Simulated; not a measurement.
**Single-point calculation of SnO$_{2}$**

- system: SnO$_{2}$ (P4/mmm, 6 atoms in the cell)
- method: DFT PBE+D3(BJ), scalar-relativistic, plane waves, PAW, no spin polarisation

The structure was made by a generator, so it may or may not be a known phase. Figures and captions count atoms from 1; the log counts them from 0 in places.

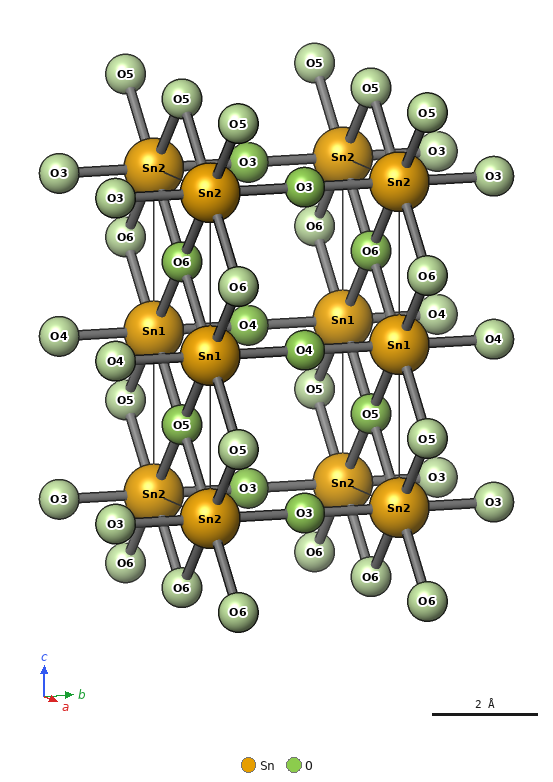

*The structure as given in the input (ball-and-stick view of the cell of the calculation, seen slightly off an axis; neighbours outside the cell are drawn fainter; atoms are numbered from 1 in the order of the input).*

Near neighbours in the crystal (not all of them lie inside the picture): Sn has 6 O at 1.92 to 2.23 Å; O has 2 Sn at 1.92 Å; O has 4 Sn at 2.23 Å.

## Key numbers

- outcome: converged
- space group (tolerance 0.01 Å): P4/mmm (123)
- electrons treated: 52
- free energy: −14315.8742 eV
- Fermi energy: 8.841 eV
- gap on the k-point mesh: none (metallic)
- pressure: −0.08 GPa
- largest force (length of the vector): under 0.001 eV/Å
- hardware: 1 thread of Arm Neoverse V1, 24 GiB of memory available, shared host
- wall time: 8.2 s
- peak memory: 0.39 GiB

## Input
```yaml
crystal:
  lattice:
    - [0.0, 3.1497996456, 0.0]
    - [0.0, 0.0, 3.8386811962]
    - [6.2995992912, 0.0, 0.0]
  atoms:
    - { symbol: Sn, position: [0.0, 0.0, 0.5] }
    - { symbol: Sn, position: [0.0, 0.0, 0.0] }
    - { symbol: O, position: [0.0, 0.5, 0.0] }
    - { symbol: O, position: [0.0, 0.5, 0.5] }
    - { symbol: O, position: [0.5, 0.0, 0.25] }
    - { symbol: O, position: [0.5, 0.0, 0.75] }
basis:
  ecutwfc: 420
kpoints:
  mp_grid: { grid: [8, 6, 4] }
hamiltonian:
  xc: pbe
  dispersion: d3bj
scf:
  occupations: { method: gaussian, width: 0.2 }
  lower_state_search: "off"
output:
  forces: true
  stress: true
  eigenvalues: true
```

Run as:
```bash
dft run input.yaml --threads 1 --pin off --max-ram 2560MiB --backend cpu --events-out ev --progress --plain --runs-dir out
```

## Output
```
Engine: dft, aarch64-unknown-linux-gnu
Pseudopotentials: kind: paw
Pseudopotential: Sn, paw, valence charge 14, recommended cutoff 420 eV (normal), Sn.paw
Pseudopotential: O, paw, valence charge 6, recommended cutoff 420 eV (normal), O.paw
Functional definition: PBE
  parameter kappa = 0.804
  parameter beta = 0.06672455060314922
  exchange = pbe_x(kappa = kappa, mu = beta*pi^2/3)
  correlation = pbe_c(beta = beta)
Crystal: 6 atoms, lattice volume = 76.169 Å³
Basis set: ecut = 420 eV, 1507 PW (Γ), exchange–correlation on 48×54×90 points (8 copies of the dense FFT grid, shifted against one another)
Bands: 32, of which v1, the nominal top of the filled ones, is band 26 counted from 1 (25 counted from 0)
Symmetry: 16 space group operations
Space group: P4/mmm (ITA 123), of the structure as read, at distance tolerance 4.2e-5 Å
k-points: 60 of 192
Non-local potential: Sn, projectors of the file, l = 0: 2, l = 1: 2, l = 2: 2, l = 3: 2
Non-local potential: O, projectors of the file, l = 0: 2, l = 1: 2, l = 2: 1
PAW form: soft (Blöchl's): semilocal exchange-correlation on the pseudo side does not see the compensation charge
PAW one-centre angular grid: Sn, 590 points (default); XC on 64 Gauss nodes
PAW one-centre angular grid: O, 110 points (default); XC on 64 Gauss nodes
Initial density: superposition of atomic densities (neutral atoms: chi_scale 0, normalization atom), corrected by the library's trained network
Initial wavefunctions: pseudopotential atomic-orbital guess
Functional: x = pbe(κ = 0.804, μ = 0.2195149727645171), c = pbe(β = 0.06672455060314922)
SCF iter   1: F=—  HF=-14315.874989 eV  |F-HF|=—  |Δ(HF+E_count)|=         —  Δρ=3.28e-3  dr2=9.52e-3  ethr=1.77e-3  ⟨swp⟩=5.5  Hψ=8238  notcnv=0
preconditioner: auto → none  [insulator: Δε(μ)=0.415 eV  Ē_g=18.739 eV  σ=0.200 eV  W_gap=0.86  n_scr=16 (ndim 8)  ℏωp=30.7 eV  f_vac=0.040  D(μ)=0.27/eV (n_scr^D=0)  ε∞_Penn≈3.7]
SCF iter   2: F=—  HF=-14315.875890 eV  |F-HF|=—  |Δ(HF+E_count)|=   9.01e-4  Δρ=4.15e-3  dr2=1.09e-2  ethr=1.83e-5  ⟨swp⟩=2.1  Hψ=3476  notcnv=0
SCF iter   3: F=—  HF=-14315.873948 eV  |F-HF|=—  |Δ(HF+E_count)|=   1.94e-3  Δρ=1.00e-3  dr2=6.66e-4  ethr=1.83e-5  ⟨swp⟩=2.0  Hψ=2503  notcnv=0
SCF iter   4: F=—  HF=-14315.873945 eV  |F-HF|=—  |Δ(HF+E_count)|=   3.17e-6  Δρ=2.13e-4  dr2=1.39e-5  ethr=1.28e-6  ⟨swp⟩=2.2  Hψ=2500  notcnv=0
automatic band count: iteration 4 solves 31 bands in place of 32: the levels show a gap, and the empty bands left out lie too high to hold charge; the band table lists the bands solved (type scf.n_extra_bands for more)
SCF iter   5: F=—  HF=-14315.874220 eV  |F-HF|=—  |Δ(HF+E_count)|=   2.75e-4  Δρ=5.33e-5  dr2=1.18e-6  ethr=2.68e-8  ⟨swp⟩=2.1  Hψ=3369  notcnv=0
SCF iter   6: F=-14315.874220 eV  HF=-14315.874220 eV  |F-HF|=5.05e-9  |Δ(HF+E_count)|=   1.17e-7  Δρ=1.58e-5  dr2=7.88e-8  ethr=1.92e-10  ⟨swp⟩=7.5  Hψ=10102  notcnv=0
SCF 1 converged in 6 iterations: F = -14315.874220 eV  dr2 = 7.88e-8
  greatest PAW one-centre occupation: 0.995 electrons in one spin orbital (limit 2), on the Sn atom at site 1 (counted from 0), in its partial waves of l = 2
SCF converged after 6 iterations
Free energy (F): -14315.874220 eV
Harris-Foulkes:  -14315.874220 eV  (|F-HF|=5.05e-9)
Internal energy: -14315.867956 eV  (E = F + TS)
E sigma→0 (E₀):  -14315.871088 eV
Entropy (-TS):   -0.006264 eV (-1.044 meV/atom)
Fermi energy:    8.841138 eV
--- Per-component energies (eV) ---
  E_band       = -176.863095
  E_kinetic    = 1076.766364
  E_local      = -3018.070667  (includes V_loc(G=0)·N_el)
  E_nonlocal   = 134.405508
  E_hartree    = 1539.163925
  E_xc         = -1052.887704
  E_vxc        = -561.052272  (∫ρ·V_xc dr)
  E_paw        = -8927.040131  (= ΣΔE_a)
  E_vpaw       = -887.245571  (= ΣTr[D̂ρ^β])
  E_aug_tail   = 0.009860  (compensation charges beyond the density's cutoff)
  E_ewald      = -4066.957549
  E_disp       = -1.257560  (pairwise vdW)
  E_smearing   = -0.006264  (= −TS)
  E_closure    = 0.000000  (closes the sum)
  Σ components = -14315.874220   (vs F -14315.874220, Δ=0.00e0)
--- Forces (eV/Å), atoms counted from 1 ---
  atom   1  Sn     0.00000000     0.00000000     0.00000000
  atom   2  Sn     0.00000000     0.00000000    -0.00000000
  atom   3  O      0.00000000    -0.00000000     0.00000000
  atom   4  O      0.00000000    -0.00000000     0.00000000
  atom   5  O      0.00000000     0.00000000     0.00000000
  atom   6  O      0.00000000     0.00000000     0.00000000
  max |Σ_I F_I| component: 6.21e-30 eV/Å
--- Stress (GPa, compression-positive) ---
       -0.020263       0.000000       0.000000
        0.000000      -0.020268      -0.000000
        0.000000       0.000000      -0.205545
  P = ⅓ Tr σ = -0.0820 GPa (-0.820 kbar)
--- Band table (eV; the first three rows and the last of 60) ---
  k-point 0: bands = ["-13.1914", "-13.0458", "-12.4815", "-12.3283", "-12.3004", "-12.1653", "-12.0833", "-11.9909", "-11.9909", "-11.9830", "-10.2621", "-9.0228", "-7.2906", "-6.1689", "2.2424", "3.0478", "3.8058", "4.8888", "4.8888", "6.1692", "6.4289", "7.1218", "7.5064", "7.5856", "7.9890", "8.3180", "8.3180", "13.4161", "13.6873", "17.9803", "18.2762"]
  k-point 1: bands = ["-13.1680", "-13.0652", "-12.4553", "-12.3271", "-12.3049", "-12.1896", "-12.0699", "-12.0046", "-11.9897", "-11.9841", "-10.1389", "-9.3073", "-7.0197", "-6.2719", "2.4927", "3.1461", "3.6794", "4.2404", "5.0714", "6.1325", "6.3712", "7.1954", "7.4255", "7.4637", "8.0948", "8.3014", "9.0097", "11.9921", "15.1423", "17.6783", "18.6019"]
  k-point 2: bands = ["-13.1146", "-13.1146", "-12.3914", "-12.3914", "-12.2477", "-12.2477", "-12.0374", "-12.0374", "-11.9869", "-11.9869", "-9.7883", "-9.7883", "-6.5774", "-6.5774", "3.2150", "3.2150", "3.3988", "3.3988", "5.5532", "5.5532", "6.8834", "6.8834", "7.3438", "7.3438", "8.2342", "8.2342", "10.4510", "10.4510", "16.6423", "16.6423", "19.4384"]
  k-point 59: bands = ["-12.6916", "-12.6916", "-12.3766", "-12.3766", "-12.1702", "-12.1702", "-12.1129", "-12.1129", "-12.0581", "-12.0581", "-8.2322", "-8.2322", "-8.0155", "-8.0155", "0.2708", "0.2708", "4.2982", "4.2982", "5.7841", "5.7841", "5.9647", "5.9647", "7.8268", "7.8268", "8.1764", "8.1764", "14.6243", "14.6243", "14.9160", "14.9160", "17.1386"]
```

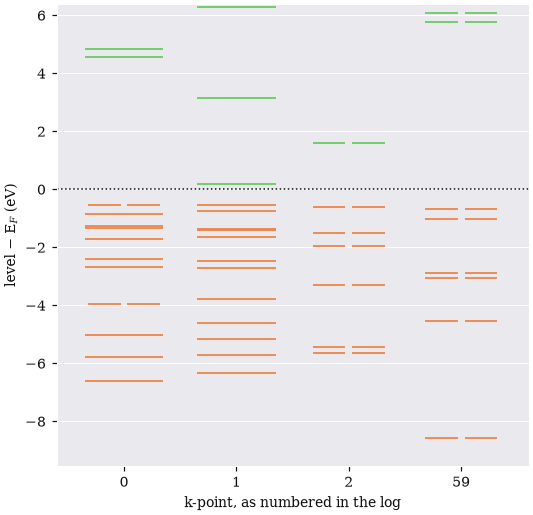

*Kohn–Sham levels near the Fermi level (dotted) at the few k-points that the log prints; levels within 0.02 eV of each other stand side by side.*

The system is metallic on the full mesh.
